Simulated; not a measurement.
# The complex V_C-V_C in C (Fd-3m) at charge +2, part 2 of 2

Aim: the structure, spin and electronic states of V_C-V_C in C (Fd-3m) with charge +2. The model is a cell of 128 host atoms with 2 C taken out.

Plane-wave PAW DFT, PBEsol; relaxation and single points of a defect supercell at fixed charge in a uniform background.

So far: The structure; Relaxing the atoms, PBEsol.

## 3. Levels and charges at this geometry

Level of this step: plane-wave PAW DFT, PBEsol; single point of a charged defect supercell on the structure relaxed with PBEsol; PAW set soft_1.

Defect states can disperse in a cell of this size, so the energy is taken again at a 2×2×2 shifted mesh, on the relaxed structure. This run also reports how far each state near the gap is spread, and the spin density at the nuclei.

The sampling is now a 2×2×2 shifted mesh.

Input file qp2_M2.point/input.yaml:

```yaml
crystal:
  checkpoint: "../qp2_M2.relax.run"
  host: checkpoint
total_charge: 2
basis:
  ecutwfc: 420
  xc_grid: 2
hamiltonian:
  xc: pbesol
  pseudopotentials: { kind: paw, paw: { folder: soft_1 }, xc_functional: pbe }
kpoints:
  mp_grid: { grid: [2, 2, 2], shift: [0.5, 0.5, 0.5] }
magnetization:
  spin_polarized: true
  initial_magnetization: 2
  spin_locking: { lock_magnetization: hard }
scf:
  occupations: { method: fermi_dirac, width: 0.01 }
  max_iter: 60
output:
  forces: true
  eigenvalues: true
  charged_corrections:
    epsilon: 5.87
    static_epsilon: 5.87
    defect_position: [0.40625, 0.53125, 0.53125]
  eigenstates: { localisation: true }
  populations: true
  efg: {}
checkpoint:
  read: "../qp2_M2.relax.run"
  write: "../qp2_M2.point.run"
  compress: false
  write_wavefunctions: false
  write_every: 100000
```

Launch:

```bash
> dft run input.yaml --threads 4 --pin off --max-ram 15073MiB --backend cpu --events-out ev --progress --plain --runs-dir out
```

Numbers of over 12 decimals in the logs are rounded to 6 here.

What it wrote:

```text
[...]
crystal.checkpoint: the structure is that of <dir>, a `relax` run, at its step 7: its result, under pbesol at a charge of 2 e; 126 atoms read, 0 with a starting moment; crystal.structure_sha256 for this input is
[...]
Crystal: 126 atoms, lattice volume = 718.100 Å³
Basis set: ecut = 420 eV, 14163 PW (Γ), exchange–correlation on 144×144×144 points (8 copies of the dense FFT grid, shifted against one another)
Bands: 378, of which v1, the nominal top of the filled ones, is band 251 counted from 1 (250 counted from 0)
Symmetry: 1 space group operations
[...]
k-points: 4 of 8 (time reversal used)
[...]
Stability of the state it starts from, as read at its close in the collinear treatment: not read negative (Ritz values of 1 − χ₀K, real part plus size of imaginary part, from 0.35 to 1.1, by its mixing steps under no symmetry); [...]
Starting moments: Σ|m| = 2 μB on 126 of 126 sites; this step starts from the density that it was given
[...]
iter 1 solved again at ethr=3.20e-5 eV; its pass at ethr=3.10e-3 eV (dr2=1.61e-1 eV) is discarded
[...]
SCF iter  11: F=-31097.891277 eV  HF=-31097.891277 eV  |F-HF|=2.92e-9  |Δ(HF+E_count)|=  8.88e-10  Δρ=2.95e-7 (↑2.87e-7 ↓2.95e-7)  dr2=4.37e-9  dr2_m=8.53e-11  M=2.000 μB ∫|m|=2.051 μB  ethr=2.42e-12  ⟨swp⟩=3.0  Hψ=5173  notcnv=0
SCF 1 converged in 11 iterations: F = -31097.891277 eV  dr2 = 4.37e-9
[...]
SCF converged after 11 iterations
[...]
Magnetization: 2.0000 μB (252.0000 up, 250.0000 down)
Absolute magnetization: 2.0529 μB (∫|ρ↑−ρ↓|, with the PAW one-centre terms)
[...]
Per-site moments (μB) at R_I (Å): [(0.00464625, 0.633627), (0.00412479, 0.633627), (0.00383076, 0.633841), [... 123 left out ...]
Free energy (F): -31097.891277 eV
[...]
Internal energy: -31097.889790 eV  (E = F + TS)
E sigma→0 (E₀):  -31097.890533 eV
Entropy (-TS):   -0.001487 eV (-0.012 meV/atom)
Fermi energy:    13.280352 (↑ 13.843913, ↓ 12.709243) eV
[...]
--- Forces (eV/Å), atoms counted from 1 ---
  atom   1  C      0.08163984    -0.12031327    -0.11815222
  atom   2  C     -0.08564222     0.10771825     0.10747541
  [... 45 atoms left out ...]
  atom  48  C     -0.11985991     0.19047617     0.00180655
  [... 4 atoms left out ...]
  atom  53  C      0.03056308    -0.12683322    -0.12667237
  atom  54  C      0.02062211     0.20779616    -0.30373448
  [... 4 atoms left out ...]
  atom  59  C     -0.12061467     0.00639344     0.18497445
  atom  60  C      0.02351632    -0.30681551     0.21082495
  [... 16 atoms left out ...]
  atom  77  C     -0.02491831     0.29884729    -0.20570357
  atom  78  C      0.12183456    -0.00508738    -0.18594862
  [... 4 atoms left out ...]
  atom  83  C     -0.01947658    -0.20101681     0.29459959
  atom  84  C     -0.02682923     0.12902408     0.12974102
  [... 4 atoms left out ...]
  atom  89  C      0.12056783    -0.19202085     0.00027045
  [... 37 atoms left out ...]
  max |Σ_I F_I| component: 3.68e-6 eV/Å
--- PAW observables at the nuclei: V_zz in 10²¹ V/m², potentials from the cell's mean, atoms counted from 1 ---
  [... 94 lines on atoms farther from the defect left out ...]
  atom  48  C  V_zz =    +0.714881   η = 0.4208   by run symmetry: allowed
            electrostatic potential = -418.619742 V   contact ρ = 860.121269 e/Å³   contact ρ_s (e/Å³): all electrons +0.005687, valence +0.010503
  [... 8 lines on atoms farther from the defect left out ...]
  atom  53  C  V_zz =    +2.593323   η = 0.0025   by run symmetry: allowed
[...]
atom  54  C  V_zz =    +3.159773   η = 0.0704   by run symmetry: allowed
[...]
atom  59  C  V_zz =    +0.713146   η = 0.4228   by run symmetry: allowed
[...]
atom  60  C  V_zz =    +3.157469   η = 0.0706   by run symmetry: allowed
[...]
atom  77  C  V_zz =    +3.159200   η = 0.0698   by run symmetry: allowed
[...]
atom  78  C  V_zz =    +0.713938   η = 0.4203   by run symmetry: allowed
[...]
atom  83  C  V_zz =    +3.162773   η = 0.0695   by run symmetry: allowed
[...]
atom  84  C  V_zz =    +2.594095   η = 0.0026   by run symmetry: allowed
[...]
atom  89  C  V_zz =    +0.715611   η = 0.4182   by run symmetry: allowed
[...]
--- Charged-cell corrections in eV (Makov–Payne, q = +2.000 e, ε = 5.870) ---
[...]
E_corr1          = +1.582420  (monopole, q²α_M/2εL)
[...]
--- Band table (eV; the first three rows and the last of 8) ---
[...]
[... further k-points left out ...]
--- Löwdin populations: 126 sites ---
  site symbol       q [e]    m [muB]
     0      C      3.9735     0.0071
     1      C      3.9739     0.0062
  [... 45 atoms left out ...]
    47      C      3.9649     0.0027
  [... 4 atoms left out ...]
    52      C      3.9684     0.3079
    53      C      3.9574     0.1392
  [... 4 atoms left out ...]
    58      C      3.9649     0.0027
    59      C      3.9575     0.1392
  [... 16 atoms left out ...]
    76      C      3.9573     0.1397
    77      C      3.9649     0.0027
  [... 4 atoms left out ...]
    82      C      3.9571     0.1396
    83      C      3.9685     0.3072
  [... 4 atoms left out ...]
    88      C      3.9649     0.0027
  [... 37 atoms left out ...]
  spilling = 0.003485 (of n_electrons = 502.000000)
```

Run time: 4 min. Hardware: 4 threads of Arm Neoverse V2, shared host; peak memory 5.5 GiB; 15 min of CPU time.

Under PBEsol at a 2×2×2 shifted mesh the largest force component on this structure is 0.31 eV/Å, so it isn't at rest in these settings.

From eigenstates.tsv, first k-point; energies on the run's zero. The participation number counts the atoms that a state is spread over, of 126; bands count from 0.

```
spin  band  energy (eV)  occupation  participation  largest share on  share
down   244       11.674        1.00           63.4               C60   0.04
down   245       11.812        1.00          109.8                C2   0.02
down   246       11.904        1.00           87.0               C77   0.03
down   247       12.165        1.00           84.2               C84   0.04
down   248       12.299        1.00           46.4               C77   0.06
down   249       12.672        0.98          107.2               C54   0.01
down   250       13.003        0.00          120.9               C84   0.01
down   251       14.273        0.00            9.6               C53   0.22
down   252       14.299        0.00           11.7               C60   0.14
down   253       14.942        0.00           10.0               C53   0.21
down   254       15.149        0.00           11.1               C60   0.15
  up   246       11.788        1.00          108.8                C2   0.02
  up   247       12.018        1.00           81.7               C84   0.05
  up   248       12.202        1.00          103.6               C77   0.02
  up   249       12.633        1.00          104.4               C83   0.02
  up   250       12.956        1.00          118.7               C84   0.02
  up   251       13.733        1.00           11.5               C53   0.19
  up   252       14.008        0.00           12.1               C77   0.14
  up   253       14.395        0.00           11.5               C84   0.19
  up   254       14.848        0.00           11.7               C54   0.14
  up   255       17.822        0.00          102.3               C76   0.01
  up   256       17.864        0.00          121.5               C43   0.01
```

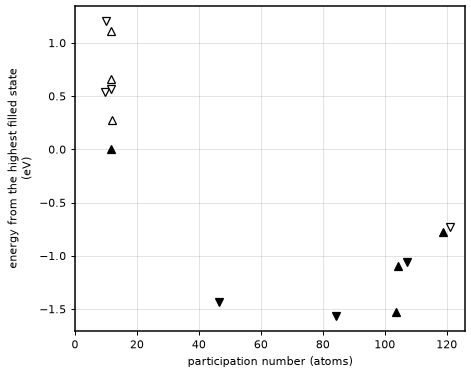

States next to the filling edge at the first k-point: energy against spread. Filled marks are occupied, open marks empty; triangles up and down are the spins.

Under PBEsol at the first k-point of a 2×2×2 shifted mesh, the highest filled state is spin up, spread over 11 of 126 atoms, and the lowest empty one, 0.73 eV below it, is spin down, spread over 121 of 126 atoms.

Valence electrons by atom (Löwdin), nearest atoms first, with the excess over far atoms of the same element, which can also hold differences between inequivalent host sites (the log counts sites from 0):

```
atom  distance from the centre (Å)  electrons  excess
 C77                          2.03      3.957  -0.015
 C83                          2.03      3.957  -0.016
 C54                          2.03      3.957  -0.015
 C60                          2.03      3.958  -0.015
 C84                          2.05      3.969  -0.004
 C53                          2.05      3.968  -0.004
 C78                          2.57      3.965  -0.008
 C48                          2.57      3.965  -0.008
```

The largest moments in the atoms' spheres: C53 0.13, C84 0.13, C77 0.06, C83 0.06, C60 0.06, C54 0.06 μB.

Contact couplings A = (2/3) μ0 ge μB gN μN ρs / (2S h), for each element's most abundant magnetic isotope:

```
atom  isotope  distance from the centre (Å)  contact spin density (e/Å³)  A (MHz)
 C53      13C                          2.05                        0.510     42.5
 C84      13C                          2.05                        0.510     42.4
 C60      13C                          2.03                        0.264     22.0
 C77      13C                          2.03                        0.263     21.9
 C54      13C                          2.03                        0.263     21.9
 C83      13C                          2.03                        0.263     21.9
 C21      13C                          4.43                       0.0871      7.3
C116      13C                          4.43                       0.0869      7.2
 C45      13C                          4.06                       0.0778      6.5
 C51      13C                          4.06                       0.0777      6.5
```

From the caveats of place-levels on the PBEsol run of this state at a 2×2×2 shifted mesh, each cut to its opening words:

- charge +2 (2 μB): it parts from the run at its places by a charge that spreads by about 2 Å along one vector (1.4 Å or more is wide), by its potential at epsilon 5.87, taken for [...]
- charge +2 (2 μB): its moments are held at its close (magnetization.spin_locking), by a field of 0.567 eV a Bohr magneton, and its energy and levels are of the state that this [...]

## 4. What came out

```json
{
  "charge": "+2",
  "total moment": "2.00 μB, locked in the input",
  "energy over the lowest state of this charge, uncorrected": "1.08 eV",
  "energy gained in the first finished relaxation of this state as set up": "7.62 eV, from the randomly displaced start",
  "largest displacement from the ideal sites": "0.12 Å",
  "atoms nearest to the centre": "C 2.03, C 2.03, C 2.03, C 2.03, C 2.05, C 2.05 Å",
  "highest filled state at the first k-point": "spin up, spread over 11 of 126 atoms",
  "lowest empty state at the first k-point": "0.73 eV below it, spin down, spread over 121 of 126 atoms"
}
```

**Reading.** At charge +2 the cell relaxes by 7.62 eV from its start (a figure that depends in part on that start) in its first finished relaxation; after the last one (PBEsol) atoms stand up to 0.12 Å from the ideal sites; at the first k-point the highest filled state is spread over 11 of 126 atoms and the lowest empty one lies 0.73 eV below it. place-levels (PBEsol) holds charge +2 at 0 μB (lowest) and 2 μB (0.96 eV over the lowest), and puts (+2/+1) at 0.00 eV (with band filling) above the valence top, with a gap of 4.02 eV. Another run of this charge, with another spin or start, lies 1.08 eV lower under PBEsol at a 2×2×2 shifted mesh, so this is not the ground state. The energy fell by 7.619 eV from the randomly displaced start; against the sites as typed, C53 ends farthest off, by 0.12 Å, once the mean shift is taken out. Under PBEsol the spin or a carrier reads as spread out; as far as it is, those hyperfine couplings shrink as the cell grows and aren't those of a centre alone. Keep in mind: PBEsol makes the gap too small and tends to spread out bound carriers; force components of up to 0.31 eV/Å remain in a run at the final settings.

[Logs are printed without paths, hosts, clocks, repeated set-up lines and the standing remarks that a program may print on its own settings, such as how far it seeks lower states.]

[Hosts, paths, dates, database ids (printed as entryN), source tags and the programs' standing remarks are cut or masked in the printed files.]

[A defect's name tells the site on which it was built; relaxed atoms can leave that site.]

[For some hosts the program warned that the k-mesh of the response run may be too coarse for force constants and the static dielectric constant; such warnings are not shown here.]
